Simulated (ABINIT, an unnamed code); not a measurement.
# A GW chain in ABINIT: SnS2 (P-3m1), part 3 of 3

Aim: the G0W0 gap of SnS2 (P-3m1) on PBE, step by step.

ABINIT 10.8.3; PBE and many-body steps on it, plane waves. Known limits of the many-body steps: not at the basis limit; no spin-orbit coupling; coarse k mesh.

So far. Step 4 (Empty states on the mesh, 3×3×2 mesh, 156 bands): On this mesh the gap is 1.876 eV. The earlier step found 1.448 eV, so this mesh misses an edge. Step 5 (Screening, 3×3×2 mesh, 148 bands, screening to 149.7 eV): Local fields lower ε∞ by 14 %. On a Γ-centred mesh this coarse the value itself is usually too large, while a short band sum pulls it down.

**6. Self-energy, 3×3×2 mesh, 148 bands, screening to 149.7 eV**

The self-energy is evaluated for the states that the input lists, and the levels follow from it, in one-shot runs by the linearised quasiparticle equation.

This step: G0W0 on PBE, plane waves, norm-conserving pseudopotentials.

Contents of run.abi:

```
acell 3*1.0 Angstrom
rprim 
  3.645599877581 0.000000028408 0.000000000000
  -1.822799963392 3.157182091815 0.000000000000
  0.000000000000 0.000000000000 5.893400000000
ntypat 2
znucl 50 16
natom 3
typat 1 2 2
xred 
  -0.000000000000 0.000000000000 0.000000000000
  0.333333333333 0.666666666667 0.252241545298
  0.666666666667 0.333333333333 0.747758454702
pp_dirpath "pseudos"
pseudos "Sn.upf, S.upf"
ecut 38
ngkpt 3 3 2
nshiftk 1
shiftk 0 0 0
kptopt 1
chksymbreak 0
istwfk *1
occopt 1
irdwfk 1
optdriver 4
nband 148
gwcalctyp 0
ecutsigx 38
symsigma 1
nkptgw 2
kptgw 
  0.0000000000 0.0000000000 0.0000000000
  0.3333333333 0.0000000000 0.5000000000
bdgw 
  15 19
  16 19
ecuteps 5.5
irdscr 1
ppmodel 1
indata_prefix "in"
outdata_prefix "out"
tmpdata_prefix "tmp"
```

Command:

```bash
$ OMP_NUM_THREADS=1 mpirun -n 8 abinit run.abi > log
```

Numbers of over 12 decimals in the logs are rounded to 6 here.

What it wrote:

```text
.Version 10.8.3 of ABINIT. v10.8.2 released Aug 2026.

 Symmetries : space group P-3 m 1 (#164); Bravais hP (primitive hexag.)
[... echo of the input left out ...]
== DATASET  1 ==================================================================
-   mpi_nproc: 8, omp_nthreads: 1 (-1 if OMP is not activated)

--- !DatasetInfo
iteration_state: {dtset: 1, }
dimensions: {natom: 3, nkpt: 6, mband: 148, nsppol: 1, nspinor: 1, nspden: 1, mpw: 5179, }
cutoff_energies: {ecut:  38.0, pawecutdg:  -1.0, }
electrons: {nelect:   3.40000000E+01, charge:   0.00000000E+00, occopt:   1.00000000E+00, tsmear:   1.00000000E-02, }

 SIGMA: Calculation of the GW corrections

 Based on a program developped by R.W. Godby, V. Olevano, G. Onida, and L. Reining.
 Incorporated in ABINIT by V. Olevano, G.-M. Rignanese, and M. Torrent.
.Using double precision arithmetic ; gwpc =  8

[... cell and pseudopotentials left out ...]
--------------------------------------------------------------------------------

 ==== K-mesh for the wavefunctions ====
 Number of points in the irreducible wedge :     6
[... list of points left out ...]
 Together with 12 symmetry operations and time-reversal symmetry
 yields    18 points in the full Brillouin Zone.

 ==== Q-mesh for screening function ====
 Number of points in the irreducible wedge :     6
[... list of points left out ...]
 Together with 12 symmetry operations and time-reversal symmetry
 yields    18 points in the full Brillouin Zone.

 vcoul_init : cutoff-mode = AUXILIARY_FUNCTION
 q-points for optical limit:   1
     1)      0.000010    0.000020    0.000030
 setmesh: FFT mesh size selected  =    36x   36x   64
          total number of points  =        82944

 Number of electrons calculated from density =   34.0000; Expected =   34.0000
 average of density, n =  0.074276
 r_s =    1.4758
 omega_plasma =   26.2893 [eV]

 === KS Band Gaps ===
  >>>> For spin  1
   Minimum direct gap =   1.9251 [eV], located at k-point      :   0.0000  0.0000  0.0000
   Fundamental gap    =   1.8758 [eV], Top of valence bands at :   0.0000  0.0000  0.0000
                                       Bottom of conduction at :   0.3333  0.0000  0.5000
 SIGMA fundamental parameters:
 PLASMON POLE MODEL  1
 number of plane-waves for SigmaX                 5179
 number of plane-waves for SigmaC and W            287
 number of plane-waves for wavefunctions          5179
 number of bands                                   148
 number of independent spin polarizations            1
 number of spinorial components                      1
 number of k-points in IBZ                           6
 number of q-points in IBZ                           6
 number of symmetry operations                      12
 number of k-points in BZ                           18
 number of q-points in BZ                           18
 number of frequencies for dSigma/dE                 9
 frequency step for dSigma/dE [eV]                0.25
 number of omega for Sigma on real axis              0
 max omega for Sigma on real axis  [eV]           0.00
 zcut for avoiding poles [eV]                     0.10

 EPSILON^-1 parameters (SCR file):
 dimension of the eps^-1 matrix on file            287
 dimension of the eps^-1 matrix used               287
 number of plane-waves for wavefunctions          5179
 number of bands                                   148
 number of q-points in IBZ                           6
 number of frequencies                               2
 number of real frequencies                          1
 number of imag frequencies                          1

 matrix elements of self-energy operator (all in [eV])

 Perturbative Calculation

--- !SelfEnergy_ee
iteration_state: {dtset: 1, }
kpoint     : [   0.000,    0.000,    0.000, ]
spin       : 1
KS_gap     :    1.925
QP_gap     :    2.827
Delta_QP_KS:    0.901
data: !SigmaeeData |
     Band     E0 <VxcDFT>   SigX SigC(E0)      Z dSigC/dE  Sig(E)    E-E0       E
       15   4.422 -13.639 -16.287   2.084   0.769  -0.300 -14.072  -0.434   3.989
       16   4.422 -13.639 -16.287   2.084   0.769  -0.300 -14.072  -0.434   3.989
       17   4.746 -13.501 -16.067   1.972   0.771  -0.297 -13.960  -0.458   4.288
       18   6.671 -13.073  -8.875  -3.641   0.796  -0.257 -12.630   0.443   7.114
       19   8.465 -10.906  -6.206  -4.254   0.808  -0.237 -10.545   0.361   8.826

--- !SelfEnergy_ee
iteration_state: {dtset: 1, }
kpoint     : [   0.333,    0.000,    0.500, ]
spin       : 1
KS_gap     :    2.378
QP_gap     :    3.261
Delta_QP_KS:    0.883
data: !SigmaeeData |
     Band     E0 <VxcDFT>   SigX SigC(E0)      Z dSigC/dE  Sig(E)    E-E0       E
       16   3.697 -12.715 -15.587   2.191   0.772  -0.296 -13.240  -0.525   3.172
       17   4.244 -13.340 -16.039   2.099   0.769  -0.300 -13.802  -0.462   3.782
       18   6.622 -12.867  -8.977  -3.360   0.794  -0.259 -12.446   0.421   7.043
       19   9.731 -11.008  -6.283  -4.304   0.801  -0.249 -10.671   0.338  10.069

== END DATASET(S) ==============================================================
================================================================================

 -outvars: echo values of variables after computation  --------
           etotal      0.0000000000E+00
            nband         148
             nkpt           6
          spgroup         164
 [... the other variables as echoed above ...]

 Calculation completed.
```

Numbers from this step:

| Quantity | Value |
| --- | --- |
| G0W0 gap on the points computed | 2.755 eV |
| starting gap on the mesh | 1.876 eV |
| k of the valence top | 0, 0, 0 |
| k of the conduction bottom | 0.3333, 0, 0.5 |
| Z at the valence top | 0.771 |
| Z at the conduction bottom | 0.794 |
| least direct G0W0 gap on the computed points | 2.826 eV |

The gap on the mesh goes from 1.88 eV to 2.75 eV, a correction of +0.88 eV. The start differs from the 1.45 eV found before because the two sample other k points.

Limits: finite bands, cutoff and mesh; no spin-orbit coupling; coarse k mesh. v1 is the top filled band, c1 the lowest empty one. The levels before and after the correction (eV, zero at the valence-band top of each column):

|  | conduction bottom | valence top |
| --- | --- | --- |
| Kohn-Sham | 1.88 | 0.00 |
| G0W0 | 2.75 | 0.00 |

|  | level | energy (eV) |
| --- | --- | --- |
| Kohn-Sham | Γ v3-v2 | -0.324 |
| Kohn-Sham | Γ v1 | 0.000 |
| Kohn-Sham | Γ c1 | 1.925 |
| Kohn-Sham | Γ c2 | 3.719 |
| Kohn-Sham | (0.333 0 0.5) v2 | -1.049 |
| Kohn-Sham | (0.333 0 0.5) v1 | -0.502 |
| Kohn-Sham | (0.333 0 0.5) c1 | 1.876 |
| Kohn-Sham | (0.333 0 0.5) c2 | 4.985 |
| G0W0 | Γ v3-v2 | -0.299 |
| G0W0 | Γ v1 | 0.000 |
| G0W0 | Γ c1 | 2.826 |
| G0W0 | Γ c2 | 4.538 |
| G0W0 | (0.333 0 0.5) v2 | -1.116 |
| G0W0 | (0.333 0 0.5) v1 | -0.506 |
| G0W0 | (0.333 0 0.5) c1 | 2.755 |
| G0W0 | (0.333 0 0.5) c2 | 5.781 |

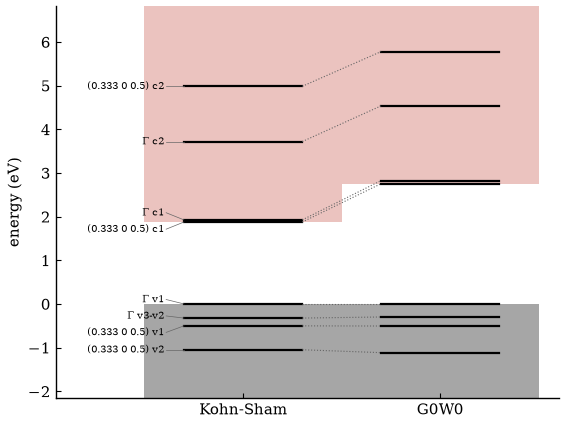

Levels before and after the correction. Shaded: valence and conduction bands.

**8. Results**

| Quantity | Value |
| --- | --- |
| PBE gap | 1.38 eV, indirect |
| G0W0 gap on the mesh | 2.75 eV |
| G0W0 gap over the zone (rigid shift) | 2.26 eV |
| GW settings | 3×3×2 mesh, 148 bands, screening to 149.7 eV, Godby-Needs plasmon pole |
| known limits | not at the basis limit; no spin-orbit coupling; coarse k mesh |

In words: G0W0 moves the gap on the mesh from 1.88 eV to 2.75 eV (+0.88 eV), with Z of 0.77 and 0.79 at the edges. The mesh misses the band edges by 0.50 eV in all; a rigid shift gives 2.26 eV for the zone. Local fields lower the RPA ε∞ on this mesh from 13.26 to 11.39; a Γ-centred mesh this coarse tends to raise both, most where the direct gap is narrow, while a short band sum lowers them. Only 2 of the mesh's irreducible points were corrected, so a valley elsewhere could overtake. The dearest step here is «empty states on the mesh». Bands and cutoff are finite, so the gap is not at the basis limit. The miss can reach some tenths of an eV and take either sign; the mesh is an error of its own. In the G0W0 run levels were corrected at 2 k points alone, so a gap called «on the mesh» is the least over those, and an edge elsewhere would be missed. A denser mesh or path gives a starting gap of 1.38 eV: the GW mesh misses a band edge, so its gaps are not the fundamental one. The 3×3×2 mesh is coarse for this cell, which bears on the long-range parts of exchange and screening. The many-body steps are scalar-relativistic: spin-orbit coupling is not in them.

[Paths, hosts, dates, memory and timing lines, banners, echoed tables and standing remarks are left out of the program output.]

[Logs are printed without paths, hosts, clocks, repeated set-up lines and the standing remarks that a program may print on its own settings, such as how far it seeks lower states.]

[Runs of the session that timed out or met a known fault of the program may be left out.]

[Hosts, paths, dates, database ids (printed as entryN), source tags and the programs' standing remarks are cut or masked in the printed files.]

[G0W0 gaps are taken among the corrected bands and points alone; a level outside them can change the order at an edge.]

[Where the unnamed code stands beside ABINIT at settings called matched, ABINIT's density can come from a denser mesh and the files from another edition; pairs whose starting gaps differed by over 0.03 eV were left out, so agreement reads better than it is.]
